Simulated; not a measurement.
# The (100) face of rock-salt YN (8-atom slab): surface electronic structure, part 3 of 3

Aim: the bands that angle-resolved photoemission would see on the (100) face of rock-salt YN (8-atom slab), and the vacuum level.

DFT, PBE, plane-wave PAW, default files, scalar-relativistic (the session's first sound run).

So far, gap on the k-mesh (eV): step 2 (the crystal that the slab is cut from) 0.179.

## (4) Layer-resolved bands, DOS and potential (continued)

Regions along c: top from 12.5 to 18.3 Å, middle from 8.8 to 12.5 Å.

States with weight above 0.08 nearest the zero at (½,0) of the zone, within the window kept, -3.9 to 3.4 eV (levels that the program groups as degenerate share a row):

| E (eV) | weight, total | weight, top | weight, middle |
| --- | --- | --- | --- |
| -1.76 | 2.00 | 0.40 | 1.19 |
| -1.62 | 2.00 | 0.17 | 1.65 |
| -1.60 | 2.00 | 0.55 | 0.90 |
| -1.21 | 2.00 | 0.80 | 0.39 |
| -0.56 | 2.00 | 0.64 | 0.72 |
| -0.52 | 2.00 | 0.83 | 0.33 |
| 1.00 | 2.00 | 0.69 | 0.61 |
| 2.40 | 2.00 | 0.78 | 0.43 |

States with weight above 0.08 nearest the zero at Γ of the zone, within the window kept, -3.9 to 3.4 eV (levels that the program groups as degenerate share a row):

| E (eV) | weight, total | weight, top | weight, middle |
| --- | --- | --- | --- |
| -1.39 | 1.00 | 0.44 | 0.12 |
| -1.02 | 1.00 | 0.39 | 0.23 |
| -0.56 | 2.00 | 0.08 | 1.83 |
| -0.53 | 2.00 | 0.33 | 1.34 |
| -0.17 | 2.00 | 0.97 | 0.07 |
| 0.00 | 2.00 | 0.77 | 0.47 |
| 0.29 | 1.00 | 0.19 | 0.61 |
| 0.86 | 1.00 | 0.39 | 0.22 |
| 1.61 | 1.00 | 0.42 | 0.06 |
| 1.81 | 1.00 | 0.35 | 0.30 |

States with weight above 0.08 nearest the zero at (0,½) of the zone, within the window kept, -3.9 to 3.4 eV (levels that the program groups as degenerate share a row):

| E (eV) | weight, total | weight, top | weight, middle |
| --- | --- | --- | --- |
| -3.86 | 2.00 | 0.34 | 1.31 |
| -3.30 | 2.00 | 0.78 | 0.44 |
| -2.28 | 2.00 | 0.14 | 1.72 |
| -2.12 | 2.00 | 0.43 | 1.13 |
| -1.98 | 2.00 | 0.94 | 0.11 |
| -1.55 | 2.00 | 0.80 | 0.39 |
| 3.39 | 2.00 | 0.91 | 0.15 |

States with weight above 0.08 nearest the zero at (½,½) of the zone, within the window kept, -3.9 to 3.4 eV (levels that the program groups as degenerate share a row):

| E (eV) | weight, total | weight, top | weight, middle |
| --- | --- | --- | --- |
| -3.86 | 2.00 | 0.34 | 1.31 |
| -3.30 | 2.00 | 0.78 | 0.44 |
| -2.28 | 2.00 | 0.14 | 1.72 |
| -2.12 | 2.00 | 0.43 | 1.13 |
| -1.98 | 2.00 | 0.94 | 0.11 |
| -1.55 | 2.00 | 0.80 | 0.39 |
| 3.39 | 2.00 | 0.91 | 0.15 |

The largest force component on a free atom is 0.005 eV/Å, so the atoms are at rest for these settings too.

## (5) With LDA

This step: DFT, LDA, plane-wave PAW, default files, scalar-relativistic.

The run is repeated with LDA on the same cell, to see how much the levels hang on the functional.

File input.yaml:

```yaml
crystal:
  lattice:
    - [3.4485597718, 0.0, 0.0]
    - [-3.4485597718, 3.4485597718, 0.0]
    - [0.0, 0.0, 21.3155]
  atoms:
    - { symbol: "Y", position: [1.0, 1.0, 0.6694445215] }
    - { symbol: "N", position: [1.0, 0.5, 0.6677132962] }
    - { symbol: "N", position: [1.0, 1.0, 0.55720016] }
    - { symbol: "Y", position: [1.0, 0.5, 0.55720016] }
    - { symbol: "N", position: [1.0, 0.5, 0.44279984] }
    - { symbol: "Y", position: [1.0, 1.0, 0.44279984] }
    - { symbol: "N", position: [1.0, 1.0, 0.3322867038] }
    - { symbol: "Y", position: [1.0, 0.5, 0.3305554785] }
kpoints:
  mp_grid: { grid: [10, 10, 1] }
scf:
  occupations: { method: fermi_dirac, width: 0.02 }
  n_extra_bands: 8
hamiltonian:
  xc: lda
  pseudopotentials: { kind: paw }
output:
  forces: true
  write_potential: true
  volumetric_format: []
  eigenstates:
    kpoints:
      - [0.5, 0.0, 0.0]
      - [0.45833333, 0.0, 0.0]
      - [0.41666667, 0.0, 0.0]
      - [0.375, 0.0, 0.0]
      - [0.33333333, 0.0, 0.0]
      - [0.29166667, 0.0, 0.0]
      # [... 29 more points ...]
      - [0.05555556, 0.05555556, 0.0]
      - [0.02777778, 0.02777778, 0.0]
    e_range: [-8.0, 6.0]
    unfold:
      supercell_matrix: [[1, 0, 0], [0, 1, 0], [0, 0, 1]]
      layers: { axis: 3, edges: [0.140743, 0.4142, 0.5858, 0.586269, 0.859257] }
```

Command:

```sh
dft run input.yaml --threads 4 --pin off --max-ram 8192MiB --backend cpu --events-out ev --progress --plain --runs-dir out
```

Numbers of over 12 decimals in the logs are rounded to 6 here.

The program printed:

```text
[...]
Crystal: 8 atoms, lattice volume = 253.496 Å³
Basis set: ecut = 420 eV, 4915 PW (Γ)
Bands: 40, of which v1, the nominal top of the filled ones, is band 32 counted from 1 (31 counted from 0)
Symmetry: 16 space group operations
[...]
k-points: 21 of 100
[...]
SCF iter   1: F=—  HF=-16491.044146 eV  |F-HF|=—  |Δ(HF+E_count)|=         —  Δρ=8.89e-3  dr2=3.56e-1  ethr=1.77e-3  ⟨swp⟩=12.7  Hψ=4716  notcnv=0  defer=1
[...]
SCF iter   9: F=-16490.986230 eV  HF=-16490.986230 eV  |F-HF|=1.71e-8  |Δ(HF+E_count)|=   8.64e-8  Δρ=2.01e-6  dr2=2.03e-8  ethr=1.56e-10  ⟨swp⟩=20.1  Hψ=6844  notcnv=0
SCF 1 converged in 9 iterations: F = -16490.986230 eV  dr2 = 2.03e-8
[...]
SCF converged after 9 iterations
Free energy (F): -16490.986230 eV
[...]
Internal energy: -16490.986184 eV  (E = F + TS)
E sigma→0 (E₀):  -16490.986207 eV
Entropy (-TS):   -0.000047 eV (-0.006 meV/atom)
Fermi energy:    3.659047 eV
[...]
--- Forces (eV/Å), atoms counted from 1 ---
  atom   1  Y      0.00000000     0.00000000    -0.40668218
  atom   2  N      0.00000000     0.00000000    -0.29290255
  atom   3  N      0.00000000     0.00000000     0.36071300
  atom   4  Y      0.00000000     0.00000000    -0.03253705
  atom   5  N      0.00000000     0.00000000    -0.36071300
  atom   6  Y      0.00000000     0.00000000     0.03253705
  atom   7  N      0.00000000     0.00000000     0.29290255
  atom   8  Y      0.00000000     0.00000000     0.40668218
  max |Σ_I F_I| component: 5.55e-17 eV/Å
--- Band table (eV; the first three rows and the last of 21) ---
  k-point 0: bands = [... 28 lower, 3.3726, 3.3726, 3.5527, 3.5527, 3.7515, 4.3180, 5.2121, 5.2735, ... 4 higher]
  k-point 1: bands = [... 28 lower, 2.9487, 3.0386, 3.1281, 3.2674, 4.3637, 4.8289, 5.3149, 5.6641, ... 4 higher]
  k-point 2: bands = [... 28 lower, 2.2877, 2.5612, 2.5922, 2.6672, 5.3853, 5.5914, 5.8056, 5.8531, ... 4 higher]
  k-point 20: bands = [... 28 lower, 2.9929, 2.9929, 3.0393, 3.0393, 4.4779, 4.4779, 5.8907, 5.8907, ... 4 higher]
```

Run time: 7 s. Hardware: 4 threads of Arm Neoverse V2, shared host; peak memory 0.67 GiB.

Numbers from this step:

```yaml
free_energy: -16490.9862 eV
fermi_energy: 3.659 eV
gap_on_the_k_mesh: 0.1988 eV
ionisation_potential_upper_face: 3.490 eV
upper_vacuum_level_less_the_lowest_empty_level_kohn_sham_affinity: 3.291 eV
ionisation_potential_lower_face: 3.490 eV
```

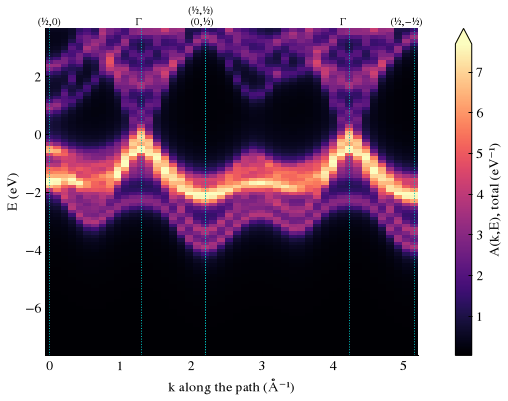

A(k,E), total over k along the path and E. Zero: valence-band maximum.

Peaks of A(k,E) at the labelled points: for each region the eleven nearest the zero at most, each over 6 % of that point's highest, and the highest may be left out; weight and spread sum the levels within three half widths or 0.3 eV, so near peaks share levels. Peaks of the spectral function, the first 40 of 79 rows:

| point | weight on | E (eV) | A (1/eV) | weight near the peak | rms spread of levels (eV) |
| --- | --- | --- | --- | --- | --- |
| (½,0) | total | -1.63 | 9.311 | 8 | 0.2 |
| (½,0) | total | -0.53 | 6.902 | 4 | 0.023 |
| (½,0) | total | 0.93 | 3.465 | 2 | 0 |
| (½,0) | total | 2.35 | 3.355 | 2 | 0 |
| (½,0) | top | -1.61 | 1.905 | 1.925 | 0.224 |
| (½,0) | top | -1.23 | 1.803 | 1.925 | 0.224 |
| (½,0) | top | -0.53 | 2.5 | 1.475 | 0.023 |
| (½,0) | top | 0.93 | 1.206 | 0.697 | 0 |
| (½,0) | top | 2.35 | 1.294 | 0.777 | 0 |
| (½,0) | middle | -1.63 | 5.484 | 4.131 | 0.146 |
| (½,0) | middle | -0.55 | 1.907 | 1.046 | 0.022 |
| (½,0) | middle | 0.93 | 1.046 | 0.601 | 0 |
| (½,0) | middle | 2.35 | 0.763 | 0.444 | 0 |
| Γ | total | -2.27 | 2.974 | 2 | 0.086 |
| Γ | total | -1.33 | 2.748 | 2 | 0.173 |
| Γ | total | -0.53 | 8.03 | 9 | 0.316 |
| Γ | total | -0.13 | 7.169 | 9 | 0.274 |
| Γ | total | 0.75 | 2.521 | 2 | 0.283 |
| Γ | total | 1.71 | 3.757 | 3 | 0.2 |
| Γ | total | 2.09 | 2.614 | 4 | 0.399 |
| Γ | total | 2.65 | 2.167 | 2 | 0.275 |
| Γ | total | 3.53 | 3.389 | 2 | 0 |
| Γ | top | -2.23 | 0.723 | 0.457 | 0.083 |
| Γ | top | -1.35 | 1.013 | 0.821 | 0.173 |
| Γ | top | -1.03 | 1.047 | 1.237 | 0.354 |
| Γ | top | -0.11 | 2.621 | 2.338 | 0.209 |
| Γ | top | 0.75 | 0.908 | 0.582 | 0.267 |
| Γ | top | 1.69 | 1.453 | 1.211 | 0.204 |
| Γ | top | 2.09 | 1.016 | 1.396 | 0.338 |
| Γ | top | 2.65 | 0.503 | 0.607 | 0.253 |
| Γ | top | 3.53 | 0.99 | 0.585 | 0 |
| Γ | middle | -2.31 | 1.569 | 1.078 | 0.084 |
| Γ | middle | -0.53 | 5.282 | 3.926 | 0.224 |
| Γ | middle | 0.01 | 1.976 | 4.312 | 0.289 |
| Γ | middle | 1.71 | 0.741 | 0.446 | 0.159 |
| Γ | middle | 2.67 | 1.146 | 0.714 | 0.178 |
| Γ | middle | 3.53 | 1.395 | 0.825 | 0 |
| (0,½) | total | -3.89 | 3.686 | 4 | 0.284 |
| (0,½) | total | -3.35 | 3.843 | 4 | 0.284 |
| (0,½) | total | -2.11 | 7.816 | 8 | 0.269 |

The planar mean, electrostatic potential oscillates, so the rows of the table below give means over windows of 2 Å about each position, cut where the curve ends. Its maxima inside the range that stand out by 2 % of the span (Å: eV): 8.3: 0.311, 10.7: 0.386, 13.0: 0.311. Its minima: 7.1: -16.4, 9.5: -16.5, 11.8: -16.5, 14.2: -16.4.

From the valence-band maximum. The planar mean, electrostatic potential by z; means over each step:

| z (Å) | planar mean, electrostatic potential (eV) |
| --- | --- |
| 0 | 3.49 |
| 2 | 3.49 |
| 4 | 3.43 |
| 6 | -2.63 |
| 8 | -6.05 |
| 10 | -7.47 |
| 12 | -8.61 |
| 14 | -8.42 |
| 16 | 2.13 |
| 18 | 3.48 |
| 20 | 3.49 |

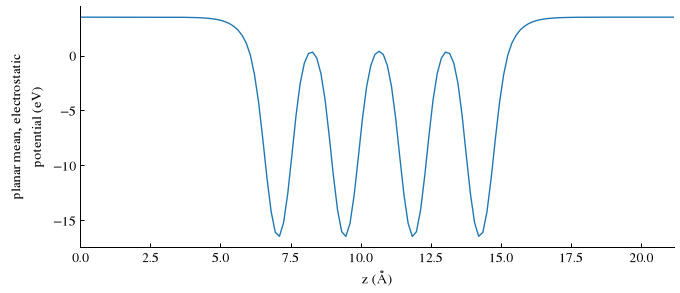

Planar mean, electrostatic potential, plotted against z.

Levels are drawn here with a half width of 0.2 eV, so heights of A(k,E) don't compare between steps with other widths.

The two runs compared:

| quantity | this run | base run | difference |
| --- | --- | --- | --- |
| ionisation potential, upper face (eV) | 3.4898 | 3.1531 | 0.337 |
| upper vacuum level less the lowest empty level (Kohn–Sham affinity) (eV) | 3.2911 | 2.8622 | 0.429 |
| gap on the k-mesh (eV) | 0.19878 | 0.29089 | -0.0921 |

One result that differs is the gap on the k-mesh, 0.199 eV against 0.291 eV.

## (6) Other settings: scf.algorithm = "direct_min" and basis.ecutrho_ratio = 12

This step: DFT, PBE, plane-wave PAW, default files, scalar-relativistic; changed: scf.algorithm = "direct_min", basis.ecutrho_ratio = 12.

Some settings are changed to see whether the read-outs move.

input.yaml, the sections that differ from step 5:

```yaml
scf:
  occupations: { method: fermi_dirac, width: 0.02 }
  n_extra_bands: 8
  algorithm: direct_min
hamiltonian:
  xc: pbe
  pseudopotentials: { kind: paw }
output:
  forces: true
  write_potential: true
  volumetric_format: []
  dos:
    projected: true
    de: 0.05
    e_range: [-30, 12]
    method: { smearing: { sigma: 0.12, scheme: gaussian } }
basis:
  ecutrho_ratio: 12
# crystal, kpoints: as in step 5
```

The program printed:

```text
[...]
Crystal: 8 atoms, lattice volume = 253.496 Å³
Basis set: ecut = 420 eV, 4915 PW (Γ), exchange–correlation on 80×120×500 points (8 copies of the dense FFT grid, shifted against one another)
Bands: 40, of which v1, the nominal top of the filled ones, is band 32 counted from 1 (31 counted from 0)
Symmetry: 16 space group operations
[...]
k-points: 21 of 100
[...]
SCF iter   1: F=—  HF=-16942.876952 eV  |F-HF|=—  |Δ(HF+E_count)|=         —  Δρ=1.76e-3  dr2=1.14e-1  ethr=1.77e-3  ⟨swp⟩=9.2  Hψ=3832  notcnv=0
[...]
SCF iter   8: F=-16942.864157 eV  HF=-16942.864157 eV  |F-HF|=2.91e-9  |Δ(HF+E_count)|=   1.15e-9  Δρ=4.60e-7  dr2=2.95e-9  ethr=1.07e-11  ⟨swp⟩=3.2  Hψ=1773  notcnv=0  defer=3
SCF 1 converged in 8 iterations: F = -16942.864157 eV  dr2 = 2.95e-9
  Residual-converged pass: ⟨swp⟩=7.0  Hψ=3912  notcnv=0  max |occ|·‖R‖ = 9.5e-9 eV (tolerance 1.0e-8 eV)  dr2=3.16e-9  dr2_onsite=1.79e-11  max |Δocc| = 3.3e-14
[...]
SCF converged after 8 iterations
Stability not checked: this state was not tested for a lower state beside it, because a direct minimisation reached the state, and no test of it is asked (direct_minimisation; see scf.lower_state_search)
Free energy (F): -16942.864157 eV
[...]
Internal energy: -16942.864150 eV  (E = F + TS)
E sigma→0 (E₀):  -16942.864154 eV
Entropy (-TS):   -0.000006 eV (-0.001 meV/atom)
Fermi energy:    4.037685 eV
[...]
--- Forces (eV/Å), atoms counted from 1 ---
  atom   1  Y      0.00000000     0.00000000    -0.00472697
  atom   2  N      0.00000000    -0.00000000     0.00173060
  atom   3  N      0.00000000     0.00000000     0.34763148
  atom   4  Y      0.00000000     0.00000000    -0.04542516
  atom   5  N      0.00000000     0.00000000    -0.34763148
  atom   6  Y      0.00000000     0.00000000     0.04542516
  atom   7  N      0.00000000     0.00000000    -0.00173060
  atom   8  Y      0.00000000     0.00000000     0.00472697
  max |Σ_I F_I| component: 5.20e-18 eV/Å
--- Band table (eV; the first three rows and the last of 21) ---
  k-point 0: bands = [... 28 lower, 3.7105, 3.7105, 3.8853, 3.8853, 4.1762, 4.7427, 5.4917, 5.6975, ... 4 higher]
  k-point 1: bands = [... 28 lower, 3.2937, 3.3797, 3.4676, 3.6034, 4.7690, 5.2408, 5.5972, 5.9682, ... 4 higher]
  k-point 2: bands = [... 28 lower, 2.6278, 2.9041, 2.9347, 3.0086, 5.7881, 5.8864, 6.1445, 6.2083, ... 4 higher]
  k-point 20: bands = [... 28 lower, 3.3274, 3.3274, 3.3701, 3.3701, 4.8837, 4.8837, 6.2890, 6.2890, ... 4 higher]
```

It took 16 s on 4 threads; peak memory 1.2 GiB.

This step gave:

```yaml
free_energy: -16942.8642 eV
fermi_energy: 4.038 eV
gap_on_the_k_mesh: 0.2909 eV
ionisation_potential_upper_face: 3.153 eV
upper_vacuum_level_less_the_lowest_empty_level_kohn_sham_affinity: 2.862 eV
ionisation_potential_lower_face: 3.153 eV
```

The two runs compared:

| quantity | this run | base run | difference |
| --- | --- | --- | --- |
| ionisation potential, upper face (eV) | 3.153 | 3.1531 | -1.0e-4 |
| upper vacuum level less the lowest empty level (Kohn–Sham affinity) (eV) | 2.8621 | 2.8622 | -1.0e-4 |
| gap on the k-mesh (eV) | 0.29095 | 0.29089 | 5.4e-5 |

The ionisation potential, upper vacuum level less the lowest empty level (Kohn–Sham affinity) and gap on the k-mesh move by 0.00 eV at most against the base run, so this change doesn't matter for them.

## (7) Outcome

* ionisation potential: 3.15 eV
* electron affinity (Kohn–Sham): 2.86 eV
* states held at the top: -0.17 eV at Γ (48 % on each face); 1.61 eV at Γ (42 % on each face); -1.98 eV at (0,½) (47 % on each face)
* Y 4d centre of the filled part above −10 eV, from the plotted curve, layer 3: -2.08 eV
* Y 4d centre of the filled part above −10 eV, from the plotted curve, layer 1: -1.78 eV

In words: The valence top of the (100) face of rock-salt YN (8-atom slab) lies 3.15 eV below the vacuum and the lowest empty level 2.86 eV. The gap on the path is direct at Γ. 3 levels of weight over 0.3 between −3.0 and 3.0 eV at the labelled points keep to the outer layers (over 36 % in the top region, under 6 % in the middle), as surface states do (in so thin a slab a quantum-well level with a node in the middle can look the same); of these the nearest to the zero is at -0.17 eV (Γ). At 21.2 eV the valence spectrum has its highest listed peaks within 10.2 eV at 1.7 eV (N 2p), 2.6 eV (N 2p) and 3.1 eV (N 2p). At 1486.7 eV the valence spectrum has its highest listed peaks within 13 eV at 1.8 eV (Y 4d), 2.6 eV (Y 4d), 3.1 eV (Y 4d) and 11.8 eV (N 2s), and the deeper Y 4p line at 21.0 eV is higher still (without the spin–orbit splitting that a measurement shows). The shell named is the one with most of the intensity, cross sections included, not always the one with most states there. With LDA, the ionisation potential moves from 3.15 to 3.49 eV. The slab's own atoms span 7.2 Å, so bulk bands appear as a few quantum-well levels, and states of the two faces can mix. The affinity uses the Kohn–Sham gap, which is too small, so the true affinity is lower and the true ionisation potential usually higher.

[Logs are printed without paths, hosts, clocks, repeated set-up lines and the standing remarks that a program may print on its own settings, such as how far it seeks lower states.]

[Hosts, paths, dates, database ids (printed as entryN), source tags and the programs' standing remarks are cut or masked in the printed files.]

[Maps of the electrostatic potential energy from the program leave out the sawtooth potential of an applied field or a dipole correction, so their vacuum need not be flat; work functions include it.]
